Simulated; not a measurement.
# Structure of ZnSnSb₂

ZnSnSb₂ (space group I4̄2d, No. 122), with a = 6.273 Å and c = 12.611 Å. This is the relaxed structure, by PBEsol.

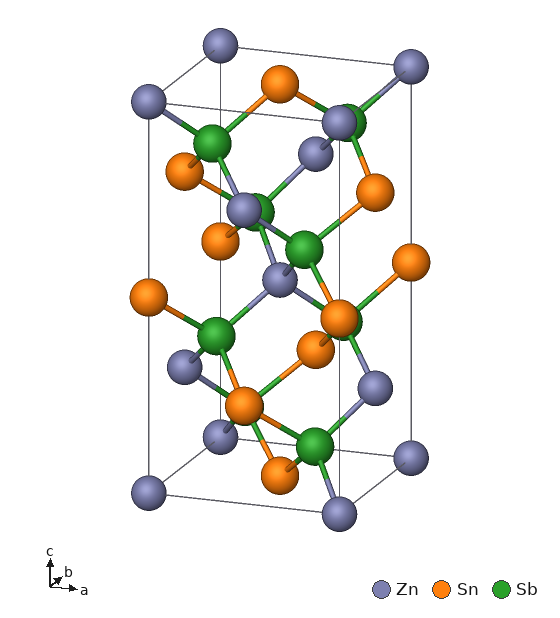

An atom on a face belongs half to this cell, one on an edge a quarter and one at a corner an eighth, since the neighbouring cells share it. That gives:

| element | place | drawn | share of each | atoms |
| --- | --- | --- | --- | --- |
| Zn | at a corner | 8 | 1/8 | 1 |
| Zn | on a face | 4 | 1/2 | 2 |
| Zn | inside | 1 | 1 | 1 |
| Sn | on an edge | 4 | 1/4 | 1 |
| Sn | on a face | 6 | 1/2 | 3 |
| Sb | inside | 8 | 1 | 8 |

So the cell holds 4 Zn, 4 Sn and 8 Sb, which is four formula units of ZnSnSb₂.

Its volume is 496.26 Å³ and the atoms in it weigh 1710.44 u, so the density is 1710.44 × 1.6605 / 496.26 = 5.72 g/cm³.

The run says nothing on whether this crystal structure is the stable one.

Cost of the run (cell relaxation, PBEsol, ZnSnSb2, 8 atoms, k-mesh 8×8×8, cutoff 420 eV): 2.2 min of wall time on 4 threads of Arm Neoverse V2, shared host.
